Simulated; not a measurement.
# Single-point calculation of C2H3SSi (charge −1)

The run: single-point calculation of C2H3SSi, charge −1. Method and program: RKS r2SCAN-D4/def2-TZVPPD.

The geometry comes from this level: PBE0-D4/def2-TZVPD.

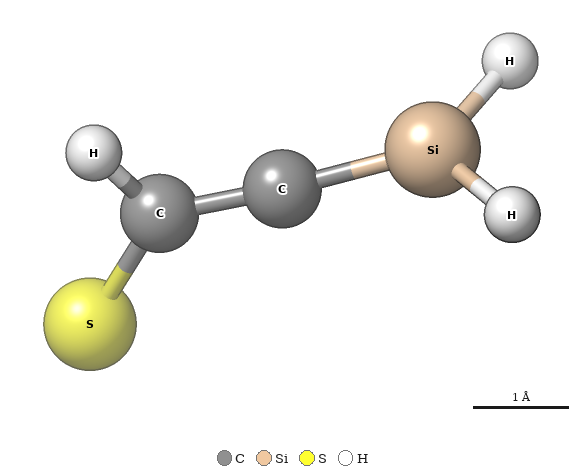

**Figure 1.** The structure (ball-and-stick view, seen at a tilt). Bond lengths as drawn: C–C 1.33 Å, C–H 1.10 Å, C–S 1.71 Å, C–Si 1.67 Å and H–Si 1.49 Å.

Input:
```yaml
crystal:
  periodic: [false, false, false]
  atoms:
    - {symbol: C, position_ang: [0.009557, -0.109186, -0.046655]}
    - {symbol: Si, position_ang: [0.202645, 1.313457, 0.808989]}
    - {symbol: C, position_ang: [-0.157259, -1.291472, -0.641859]}
    - {symbol: S, position_ang: [-0.135443, -1.692419, -2.303101]}
    - {symbol: H, position_ang: [-0.895300, 2.284588, 1.072155]}
    - {symbol: H, position_ang: [1.523413, 1.878225, 1.201968]}
    - {symbol: H, position_ang: [-0.334899, -2.128585, 0.045360]}
basis:
  gaussian: {orbitals: "def2-TZVPPD.json"}
total_charge: -1
hamiltonian: {xc: r2scan, dispersion: d4}
```

Hardware: 2 threads of Arm Neoverse V2, 23 GiB of memory available, shared host.

Launched with:
```bash
dft run in.yaml --threads 2 --pin off --events-out ev --progress --plain --max-ram 4352MiB
```

The program's output:
```
Functional definition: r2SCAN
  name "r2SCAN"
  cite "Furness, Kaplan, Ning, Perdew & Sun, J. Phys. Chem. Lett. 11, 8208 (2020) doi:10.1021/acs.jpclett.0c02405"
  cite "Furness, Kaplan, Ning, Perdew & Sun, J. Phys. Chem. Lett. 11, 9248 (2020) doi:10.1021/acs.jpclett.0c03077"
  parent r2scan
  parameter k0 = 0.174
  parameter k1 = 0.065
  parameter a1 = 4.9479
  exchange = r2scan_x(k0 = k0, k1 = k1, a1 = a1)
  correlation = r2scan_c
1148 factors; their error is unknown
mean field evaluation 1: about -20827.7701 eV, gradient 4.6e1 eV
mean field evaluation 2: about -20800.0059 eV, gradient 9.9e1 eV
mean field evaluation 4: about -20833.3327 eV, gradient 6.4e0 eV
mean field evaluation 8: about -20833.4358 eV, gradient 1.3e-1 eV
mean field evaluation 16: about -20833.4054 eV, gradient 1.1e-3 eV
mean field -20833.40539429 eV, -765.6135268507 hartree, gradient 2.2e-5 eV, S^2 0.000000; 0 other end points of the search recorded, 0 dependent functions left out
reference -20833.40541335 eV, -765.6135275514 hartree; 23, 23 occupied and 201, 201 virtual orbitals, 1148 factors
Total energy: -20833.45269028 eV, -765.6152649465 hartree
```

Summary:

| quantity | value |
| --- | --- |
| outcome | converged |
| total energy | −20833.4527 eV |
| mean-field energy | −20833.4054 eV |
| dispersion energy | −0.0473 eV |
| SCF solution under orbital rotations | stable |
| wall time | 7.5 s (CPU time 14 s) |
| peak memory | 0.29 GiB |
